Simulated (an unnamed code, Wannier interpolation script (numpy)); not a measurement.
# Strain and the Hall conductivities of TiNb

Aim: follow the Hall conductivities of TiNb as the cell is strained.

Method: PBE, plane waves, spinors with spin–orbit coupling; Wannier interpolation on the unnamed code's states.

### Step 1. The structure

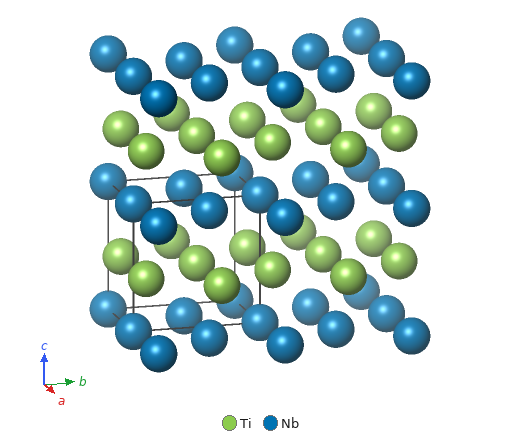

The starting structure, seen slightly off an axis (titanium green, niobium blue). 2×2×2 cells are drawn. This picture shows the conventional cell, with its axes. Some periodic images of atoms are drawn too.

The cell is taken from the Materials Project. The cell comes from a database of computed structures and need not be a phase that has been made.

### Step 2. Self-consistent run, the unnamed code

A spin Hall current needs spin–orbit coupling here, so the states are spinors from the start. The run fixes the density and the energy scale for the windows of the Wannier step. A path through the zone is solved too, as a test for the model.

Input file input.yaml:

```yaml
crystal:
  lattice:
    - [1.64100443, -2.31804545, 0.0]
    - [1.64100443, 2.31804545, 0.0]
    - [0.0, 0.0, 4.64594597]
  atoms:
    - { symbol: Ti, position: [0.5, 0.5, 0.5] }
    - { symbol: Nb, position: [0.0, 0.0, 0.0] }
kpoints:
  mp_grid: { grid: [8, 8, 5] }
  band_path:
    path:
      - [0.0, 0.0, 0.0]
      - [-0.5, 0.5, 0.0]
      - [-0.3752897728, 0.6247102272, 0.0]
      - [0.3752897728, 0.3752897728, 0.0]
      - [0.0, 0.0, 0.0]
      - [0.0, 0.0, 0.5]
    npoints: 15
scf:
  occupations: { method: fermi_dirac, width: 0.05 }
  n_extra_bands: 29
  max_iter: 120
hamiltonian:
  xc: pbe
magnetization:
  noncollinear: true
  spin_orbit: true
output:
  write_bands: true
  eigenvalues: true
checkpoint:
  write: ck
```

Launch:

```bash
dft run input.yaml --threads 4 --pin off --max-ram 9216MiB --backend cpu --events-out ev --progress --plain --runs-dir out
```

Numbers of over 12 decimals in the logs are rounded to 6 here.

Output:

```text
scf.n_extra_bands = 29 over 25 filled bands (N_el = 25.0): the run solves 54 bands
Engine: dft, x86_64-unknown-linux-gnu
Pseudopotentials: kind: paw_fr
Pseudopotential: Ti, paw_fr, valence charge 12, recommended cutoff 420 eV (normal), Ti.paw#standard-fr
Pseudopotential: Nb, paw_fr, valence charge 13, recommended cutoff 420 eV (normal), Nb.paw#standard-fr
Functional definition: PBE
[...]
k-point 0: bands = [... 21 lower, 14.3647, 16.2267, 16.2267, 16.2419, 16.2419, 16.2950, 16.2950, 17.1896, ... 25 higher]
  k-point 1: bands = [... 21 lower, 14.4771, 16.0959, 16.0959, 16.1320, 16.1320, 16.4843, 16.4843, 16.5565, ... 25 higher]
  k-point 2: bands = [... 21 lower, 14.7266, 15.3972, 15.3972, 15.7613, 15.7613, 16.0611, 16.0611, 17.4101, ... 25 higher]
  k-point 62: bands = [... 21 lower, 13.8752, 14.9714, 14.9714, 15.8158, 15.8158, 17.2515, 17.2515, 17.3297, ... 25 higher]
[key lines of the parts left out:]
SCF converged after 9 iterations
Magnetization: |M| = 0.0000 μB,  M = (+0.0000, +0.0000, +0.0000) μB
Free energy (F): -7052.968610 eV
Fermi energy:    15.516867 eV
```

Wall time 4.4 s (4 threads of Intel Xeon 6975P-C (Granite Rapids), shared host); peak memory 0.65 GiB.

Numbers from this step:

```yaml
fermi_energy: 15.52 eV
```

The run, held to time reversal, converged; its Fermi energy lies at 15.52 eV on this program's zero.

### Step 3. The Wannier set

Hall sums need up to millions of k-points, far too many to solve directly. Wannier functions carry the Hamiltonian from a coarse mesh to any point. States in the frozen window are kept exactly on the mesh, and the wide outer window gives the s and p orbitals states to project on.

Trial orbitals: Ti 4s, Ti 4p, Ti 3d, Nb 5s, Nb 5p and Nb 4d (36 spinor functions). The windows are counted from the Fermi energy of the run before: outer to 36.7 eV above it, frozen to 3.0 eV.

input.yaml, the sections that differ from step 2:

```yaml
kpoints:
  mp_grid: { grid: [8, 8, 5] }
checkpoint:
  read: ck
output:
  wannier:
    kmesh: [5, 5, 3]
    projections:
      - { species: Ti, l: s, shell: 4 }
      - { species: Ti, l: p, shell: 4 }
      - { species: Ti, l: d, shell: 3 }
      - { species: Nb, l: s, shell: 5 }
      - { species: Nb, l: p, shell: 5 }
      - { species: Nb, l: d, shell: 4 }
    seedname: w
    disentanglement: { window: [9.44, 52.19], frozen_window: [9.44, 18.52] }
# crystal, scf, hamiltonian, magnetization: as in step 2
```

Output:

```text
Ti: the file doesn't list 4p, so it is added from the neutral free atom; the dataset's partial waves leave at most 2.0e-3 of an orbital's norm unspanned inside its sphere
Nb: the file doesn't list 5p, so it is added from the neutral free atom; the dataset's partial waves leave at most 1.7e-3 of an orbital's norm unspanned inside its sphere
[...]
Crystal: 2 atoms, lattice volume = 35.346 Å³
[...]
k-point 0: bands = [... 21 lower, 14.3647, 16.2267, 16.2267, 16.2419, 16.2419, 16.2950, 16.2950, 17.1896, ... 25 higher]
  k-point 1: bands = [... 21 lower, 14.4771, 16.0960, 16.0960, 16.1320, 16.1320, 16.4843, 16.4843, 16.5565, ... 25 higher]
  k-point 2: bands = [... 21 lower, 14.7266, 15.3973, 15.3973, 15.7613, 15.7613, 16.0611, 16.0611, 17.4101, ... 25 higher]
  k-point 62: bands = [... 21 lower, 13.8752, 14.9715, 14.9715, 15.8158, 15.8158, 17.2515, 17.2515, 17.3297, ... 25 higher]
[key lines of the parts left out:]
SCF converged after 3 iterations
Magnetization: |M| = 0.0000 μB,  M = (+0.0000, +0.0000, +0.0000) μB
Free energy (F): -7052.968610 eV
Fermi energy:    15.516893 eV
```

It took 12 s on 4 threads; peak memory 0.9 GiB; 39 s of CPU time.

The run wrote the overlaps, projections and energies for the next step.

### Step 4. Sums over the zone

Now the model is summed over the zone. Several meshes show the convergence; the finer ones use the symmetry of the state to skip equivalent points.

A script picks the subspace from the projections, lowers the spread by a short descent, and takes spin and orbital operators from the orthonormalised projections. Pairs of states closer than 0.02 eV are damped in the spin and orbital sums (the key broadening serves the optics alone). Meshes are rounded to multiples of the Wannier mesh, and the results are averaged over the point group, which imposes its zeros and equalities. The tops of the windows are set anew from the energies on the Wannier mesh. 

Input file berry.in:

```
seed = w
model = projections
fermi_energy = 15.51687
temperature = 100
threads = 4
electrons = 9
meshes = 20 20 12  45 45 27  65 65 39
reduce_mesh = true
outer_window = 9.44 51.28
frozen_window = 9.44 18.52
subspace_iterations = 15
spread_steps = 150
start = atomic
broadening = 0.1
bands_file = bands.tsv
path = 0 0 0  -0.5 0.5 0  -0.37528977 0.62471023 0  0.37528977 0.37528977 0  0 0 0  0 0 0.5
check_window = 1.5
```

Launch:

```bash
python berry.py berry.in
```

Output:

```text
Wannier interpolation of Berry-phase quantities

 bands 86, functions 36, k-points 75 (5 5 3), neighbours 8
 states in the outer window: 60 to 68; frozen: 10 to 20
 subspace: Omega_I = 33.2856 A^2 after 15 iterations; least singular value of the projections 4.05e-02; spread descent 150 steps; share on the trial orbitals 0.9858
 total spread 40.6093 A^2
   n      centre (A)                     spread (A^2)
   1    0.8629   -0.0019    2.3223     1.1842
   2    0.8534    0.0189    2.3276     1.1903
   3    1.6406    0.4376    1.7172     1.2375
   4    1.6409    0.3800    2.9596     1.2285
   5    2.4198   -0.0042    2.3210     1.1757
   6    2.4303    0.0184    2.3275     1.1750
[...]
sums are averaged over 16 operations of the point group (8 with time reversal)
 Fermi level of the model for 9 electrons at 100 K: 15.5177 eV (+1 meV from the typed one)

 bands on the path within 1.5 eV of the Fermi level: miss against the run's own, r.m.s. 21.0 meV, largest 108 meV (1062 levels)
 model ready after 17 s

 anomalous Hall conductivity at the Fermi level (S/cm)
   mesh            T = 0: yz          zx          xy    |  T: yz          zx          xy       seconds   points summed
   20   20   12          0.0         0.0         0.0  |         0.0         0.0         0.0       3.1      4800
   45   45   27          0.0         0.0         0.0  |         0.0         0.0         0.0       5.9      9375
   65   65   39          0.0         0.0         0.0  |         0.0         0.0         0.0      16.1     25725
 mesh 20 20 12: spin Hall z:xy x:yz y:zx     -68.5     174.8    -102.0; orbital    4193.4    4611.4    2635.9; Nernst   0.000   0.000   0.000
 mesh 45 45 27: spin Hall z:xy x:yz y:zx     -46.9     192.8      41.2; orbital    4322.5    4773.9    2664.5; Nernst   0.000   0.000   0.000
 mesh 65 65 39: spin Hall z:xy x:yz y:zx     -54.2     202.4      34.0; orbital    4436.7    4718.6    2636.5; Nernst   0.000   0.000   0.000
 largest part removed by the averaging on the shifted mesh 20 20 12 (noise of model and mesh): ahc 4, shc 228, ohc 207

 at the Fermi level, T = 100 K: states below 8.998, density of states 3.685 /eV a cell
[...]
plasma energies xx yy zz (eV):    6.643    6.242    6.104
[...]
spin Hall conductivity ((hbar/e) S/cm); rows current, columns field
   x         0.0        0.0        0.0
             0.0        0.0      202.4
             0.0     -179.0        0.0
   y         0.0        0.0       28.1
             0.0        0.0        0.0
            34.0        0.0        0.0
   z         0.0      -54.2        0.0
            31.1        0.0        0.0
             0.0        0.0        0.0
 orbital (atom-centred) Hall conductivity ((hbar/e) S/cm); rows current, columns field
   x         0.0        0.0        0.0
             0.0        0.0     4718.6
             0.0    -3908.9        0.0
   y         0.0        0.0    -2954.2
             0.0        0.0        0.0
          2636.5        0.0        0.0
   z         0.0     4436.7        0.0
         -4051.9        0.0        0.0
             0.0        0.0        0.0
[...]
done after 42 s
```

Wall time 43 s (4 threads); peak memory 0.43 GiB; 2.1 min of CPU time.

The model follows the run's bands within 1.5 eV of the Fermi energy to 21 meV r.m.s. and 108 meV at worst, inside the 50 and 400 meV that were set as limits.

On the meshes from coarse to fine the spin Hall component z:xy at 100 K reads -68, -47 and -54 (hbar/e) S/cm. The last step changes it by about 13 %, so the sum is not converged.

T = 100 K, mesh [65, 65, 39]. The spin Hall conductivity by shift of the Fermi energy, zero at the neutral filling; values in (hbar/e) S/cm:

```csv
shift of the Fermi energy (eV),z:xy,x:yz,y:zx
-1.50,164,-5.8,50.7
-1.25,141,148,131
-1.00,65.7,170,137
-0.75,-127,-130,-125
-0.50,-181,-86.7,23.6
-0.25,-215,-242,187
0.00,-54.2,202,34.0
0.25,-225,-7.6,-49.2
0.50,-337,-94.3,2.9
0.75,-289,-253,-284
1.00,-268,-313,-368
1.25,-211,-248,-195
1.50,-205,-216,-195
```

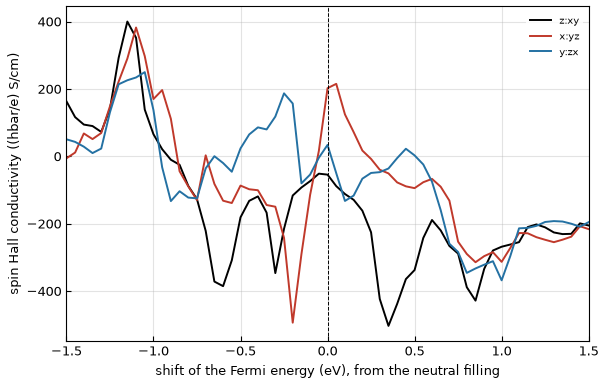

Spin Hall conductivity against shift of the Fermi energy.

### Step 5. SCF on spinors, the unnamed code

The cell is changed (volume strain +0.030, counted from the unstrained cell), and the chain is run anew.

The cell differs from the one that the last finished run ended in (a 2.840 → 2.868 Å, b 2.840 → 2.868 Å, c 4.646 → 4.692 Å).

input.yaml, the sections that differ from step 3:

```yaml
crystal:
  lattice:
    - [1.65725306, -2.34099789, 0.0]
    - [1.65725306, 2.34099789, 0.0]
    - [0.0, 0.0, 4.69194843]
  atoms:
    - { symbol: Ti, position: [0.5, 0.5, 0.5] }
    - { symbol: Nb, position: [0.0, 0.0, 0.0] }
kpoints:
  mp_grid: { grid: [8, 8, 5] }
  band_path:
    path:
      - [0.0, 0.0, 0.0]
      - [-0.5, 0.5, 0.0]
      - [-0.3752897733, 0.6247102267, 0.0]
      - [0.3752897733, 0.3752897733, 0.0]
      - [0.0, 0.0, 0.0]
      - [0.0, 0.0, 0.5]
    npoints: 15
output:
  write_bands: true
  eigenvalues: true
checkpoint:
  write: ck
# scf, hamiltonian, magnetization: as in step 3
```

Launch:

```bash
dft run input.yaml --threads 4 --pin off --max-ram 9216MiB --backend cpu --events-out ev --progress --plain --runs-dir out
```

Output:

```text
[...]
Crystal: 2 atoms, lattice volume = 36.406 Å³
Basis set: ecut = 420 eV, 729 PW (Γ)
Bands: 54, of which v1, the nominal top of the filled ones, is band 25 counted from 1 (24 counted from 0)
Symmetry: 8 space group operations + 8 with time reversal
[...]
k-points: 63 of 320
Projection manifold: j_resolved (fully-relativistic pseudo-atomic orbitals)
[...]
k-point 0: bands = [... 21 lower, 13.8979, 15.6872, 15.6872, 15.7012, 15.7012, 15.7540, 15.7540, 16.5498, ... 25 higher]
  k-point 1: bands = [... 21 lower, 14.0065, 15.5596, 15.5596, 15.5865, 15.5865, 15.8867, 15.8867, 16.0050, ... 25 higher]
  k-point 2: bands = [... 21 lower, 14.2474, 14.8689, 14.8689, 15.2409, 15.2409, 15.5236, 15.5236, 16.8253, ... 25 higher]
  k-point 62: bands = [... 21 lower, 13.4139, 14.4590, 14.4590, 15.2926, 15.2926, 16.6781, 16.6781, 16.7480, ... 25 higher]
[key lines of the parts left out:]
SCF converged after 9 iterations
Magnetization: |M| = 0.0000 μB,  M = (+0.0000, +0.0000, +0.0000) μB
Free energy (F): -7052.951032 eV
Fermi energy:    14.993723 eV
```

Run time: 4.4 s. Hardware: 4 threads; peak memory 0.66 GiB; 17 s of CPU time.

Read from the output:

| Property | Result |
| --- | --- |
| Fermi energy | 14.99 eV |

The run, held to time reversal, converged; its Fermi energy lies at 14.99 eV on this program's zero.

### Step 6. The Wannier set

The Wannier step is made anew for this run.

Trial orbitals: Ti 4s, Ti 4p, Ti 3d, Nb 5s, Nb 5p and Nb 4d (36 spinor functions). The windows are counted from the Fermi energy of the run before: outer to 36.0 eV above it, frozen to 3.0 eV.

input.yaml, the sections that differ from step 5:

```yaml
kpoints:
  mp_grid: { grid: [8, 8, 5] }
checkpoint:
  read: ck
output:
  wannier:
    kmesh: [5, 5, 3]
    projections:
      - { species: Ti, l: s, shell: 4 }
      - { species: Ti, l: p, shell: 4 }
      - { species: Ti, l: d, shell: 3 }
      - { species: Nb, l: s, shell: 5 }
      - { species: Nb, l: p, shell: 5 }
      - { species: Nb, l: d, shell: 4 }
    seedname: w
    disentanglement: { window: [8.97, 50.95], frozen_window: [8.97, 17.99] }
# crystal, scf, hamiltonian, magnetization: as in step 5
```

Output:

```text
[...]
Crystal: 2 atoms, lattice volume = 36.406 Å³
Basis set: ecut = 420 eV, 729 PW (Γ)
Bands: 54, of which v1, the nominal top of the filled ones, is band 25 counted from 1 (24 counted from 0)
Symmetry: 8 space group operations + 8 with time reversal
[...]
k-points: 63 of 320
Projection manifold: j_resolved (fully-relativistic pseudo-atomic orbitals)
[...]
k-point 0: bands = [... 21 lower, 13.8979, 15.6872, 15.6872, 15.7012, 15.7012, 15.7540, 15.7540, 16.5498, ... 25 higher]
  k-point 1: bands = [... 21 lower, 14.0065, 15.5596, 15.5596, 15.5865, 15.5865, 15.8867, 15.8867, 16.0050, ... 25 higher]
  k-point 2: bands = [... 21 lower, 14.2474, 14.8690, 14.8690, 15.2410, 15.2410, 15.5236, 15.5236, 16.8254, ... 25 higher]
  k-point 62: bands = [... 21 lower, 13.4139, 14.4590, 14.4590, 15.2926, 15.2926, 16.6782, 16.6782, 16.7480, ... 25 higher]
[key lines of the parts left out:]
SCF converged after 3 iterations
Magnetization: |M| = 0.0000 μB,  M = (+0.0000, +0.0000, +0.0000) μB
Free energy (F): -7052.951032 eV
Fermi energy:    14.993741 eV
```

It took 13 s on 4 threads; peak memory 0.91 GiB; 40 s of CPU time.

The run wrote the overlaps, projections and energies for the next step.

### Step 7. Interpolation on dense meshes

The script again builds its own model from the overlaps and sums it.

Input file berry.in:

```
seed = w
model = projections
fermi_energy = 14.99372
temperature = 100
threads = 4
electrons = 9
meshes = 20 20 12  45 45 27  65 65 39
reduce_mesh = true
outer_window = 8.97 50.07
frozen_window = 8.97 17.99
subspace_iterations = 15
spread_steps = 150
start = atomic
broadening = 0.2
bands_file = bands.tsv
path = 0 0 0  -0.5 0.5 0  -0.37528977 0.62471023 0  0.37528977 0.37528977 0  0 0 0  0 0 0.5
check_window = 1.5
```

Launch:

```bash
python berry.py berry.in
```

Output:

```text
Wannier interpolation of Berry-phase quantities

 bands 86, functions 36, k-points 75 (5 5 3), neighbours 8
 states in the outer window: 60 to 68; frozen: 12 to 20
 subspace: Omega_I = 33.5900 A^2 after 15 iterations; least singular value of the projections 4.29e-02; spread descent 150 steps; share on the trial orbitals 0.9864
 total spread 41.4187 A^2
   n      centre (A)                     spread (A^2)
   1    0.8591   -0.0214    2.3372     1.1956
   2    2.4490   -0.0217    2.3528     1.1958
   3    1.6579    0.1752    1.6304     1.2994
   4    1.6601    0.2568    3.0071     1.2311
   5    2.4517   -0.0213    2.3370     1.1987
   6    0.8649   -0.0153    2.3518     1.1953
[...]
sums are averaged over 16 operations of the point group (8 with time reversal)
 Fermi level of the model for 9 electrons at 100 K: 14.9896 eV (-4 meV from the typed one)

 bands on the path within 1.5 eV of the Fermi level: miss against the run's own, r.m.s. 17.2 meV, largest 96 meV (1087 levels)
 model ready after 17 s

 anomalous Hall conductivity at the Fermi level (S/cm)
   mesh            T = 0: yz          zx          xy    |  T: yz          zx          xy       seconds   points summed
   20   20   12          0.0         0.0         0.0  |         0.0         0.0         0.0       3.0      4800
   45   45   27          0.0         0.0         0.0  |         0.0         0.0         0.0       5.8      9375
   65   65   39          0.0         0.0         0.0  |         0.0         0.0         0.0      15.6     25725
 mesh 20 20 12: spin Hall z:xy x:yz y:zx     -48.7     280.3      16.5; orbital    4129.8    4733.9    2467.7; Nernst   0.000   0.000   0.000
 mesh 45 45 27: spin Hall z:xy x:yz y:zx     -10.2     169.4     -35.0; orbital    4247.3    4740.6    2501.2; Nernst   0.000   0.000   0.000
 mesh 65 65 39: spin Hall z:xy x:yz y:zx     -28.0     180.6      -8.9; orbital    4333.6    4771.4    2466.0; Nernst   0.000   0.000   0.000
 largest part removed by the averaging on the shifted mesh 20 20 12 (noise of model and mesh): ahc 39, shc 358, ohc 111

 at the Fermi level, T = 100 K: states below 8.998, density of states 3.870 /eV a cell
[...]
plasma energies xx yy zz (eV):    6.544    6.043    5.917
[...]
spin Hall conductivity ((hbar/e) S/cm); rows current, columns field
   x         0.0        0.0        0.0
             0.0        0.0      180.6
             0.0     -164.9        0.0
   y         0.0        0.0       44.0
             0.0        0.0        0.0
            -8.9        0.0        0.0
   z         0.0      -28.0        0.0
            20.8        0.0        0.0
             0.0        0.0        0.0
 orbital (atom-centred) Hall conductivity ((hbar/e) S/cm); rows current, columns field
   x         0.0        0.0        0.0
             0.0        0.0     4771.4
             0.0    -3902.0        0.0
   y         0.0        0.0    -2915.8
             0.0        0.0        0.0
          2466.0        0.0        0.0
   z         0.0     4333.6        0.0
         -4176.1        0.0        0.0
             0.0        0.0        0.0
[...]
done after 41 s
```

It took 41 s on 4 threads; peak memory 0.44 GiB; 2.1 min of CPU time.

The model follows the run's bands within 1.5 eV of the Fermi energy to 17 meV r.m.s. and 96 meV at worst, inside the 50 and 400 meV that were set as limits.

On the meshes from coarse to fine the spin Hall component z:xy at 100 K reads -49, -10 and -28 (hbar/e) S/cm. The value is small, and the last step changes it by about 18.

### Step 8. Self-consistent run, the unnamed code

The cell is changed (axial strain -0.040, counted from the unstrained cell), and the chain is run anew.

The cell differs from the one that the last finished run ended in (a 2.868 → 2.899 Å, b 2.868 → 2.899 Å, c 4.692 → 4.460 Å).

input.yaml, the sections that differ from step 6:

```yaml
crystal:
  lattice:
    - [1.67484313, -2.36584523, 0.0]
    - [1.67484313, 2.36584523, 0.0]
    - [0.0, 0.0, 4.46010813]
  atoms:
    - { symbol: Ti, position: [0.5, 0.5, 0.5] }
    - { symbol: Nb, position: [0.0, 0.0, 0.0] }
kpoints:
  mp_grid: { grid: [8, 8, 5] }
  band_path:
    path:
      - [0.0, 0.0, 0.0]
      - [-0.5, 0.5, 0.0]
      - [-0.3752897724, 0.6247102276, 0.0]
      - [0.3752897724, 0.3752897724, 0.0]
      - [0.0, 0.0, 0.0]
      - [0.0, 0.0, 0.5]
    npoints: 15
output:
  write_bands: true
  eigenvalues: true
checkpoint:
  write: ck
# scf, hamiltonian, magnetization: as in step 6
```

Launch:

```bash
dft run input.yaml --threads 4 --pin off --max-ram 9216MiB --backend cpu --events-out ev --progress --plain --runs-dir out
```

Output:

```text
[...]
Crystal: 2 atoms, lattice volume = 35.346 Å³
Basis set: ecut = 420 eV, 689 PW (Γ)
Bands: 54, of which v1, the nominal top of the filled ones, is band 25 counted from 1 (24 counted from 0)
Symmetry: 8 space group operations + 8 with time reversal
[...]
k-points: 63 of 320
Projection manifold: j_resolved (fully-relativistic pseudo-atomic orbitals)
[...]
k-point 0: bands = [... 21 lower, 14.2898, 15.7975, 15.7975, 16.3435, 16.3435, 16.5377, 16.5377, 17.8178, ... 25 higher]
  k-point 1: bands = [... 21 lower, 14.4340, 16.1458, 16.1458, 16.2999, 16.2999, 16.3730, 16.3730, 16.9099, ... 25 higher]
  k-point 2: bands = [... 21 lower, 14.7759, 15.8077, 15.8077, 15.8328, 15.8328, 16.3246, 16.3246, 17.1407, ... 25 higher]
  k-point 62: bands = [... 21 lower, 13.9717, 14.9508, 14.9508, 15.6287, 15.6287, 17.2977, 17.2977, 17.3539, ... 25 higher]
[key lines of the parts left out:]
SCF converged after 10 iterations
Magnetization: |M| = 0.0000 μB,  M = (+0.0000, +0.0000, +0.0000) μB
Free energy (F): -7052.953335 eV
Fermi energy:    15.508514 eV
```

The job ended after 4.6 s (4 threads; peak memory 0.65 GiB; 17 s of CPU time).

This step gave:

```yaml
fermi_energy: 15.51 eV
```

The run, held to time reversal, converged; its Fermi energy lies at 15.51 eV on this program's zero.

(Part 1 of 2 ends here.)

[Logs and program files are shortened in this print: banners, set-up blocks, solver, clock and traceback lines can be left out without a mark of their own.]

[Logs are printed without paths, hosts, clocks, repeated set-up lines and the standing remarks that a program may print on its own settings, such as how far it seeks lower states.]

[Hosts, paths, dates, database ids (printed as entryN), source tags and the programs' standing remarks are cut or masked in the printed files.]

[Where a cell is said to come from a database of computed structures, the database is the Materials Project.]

[Lattice constants of own cells that a recipe calls measured were typed without a cited source.]
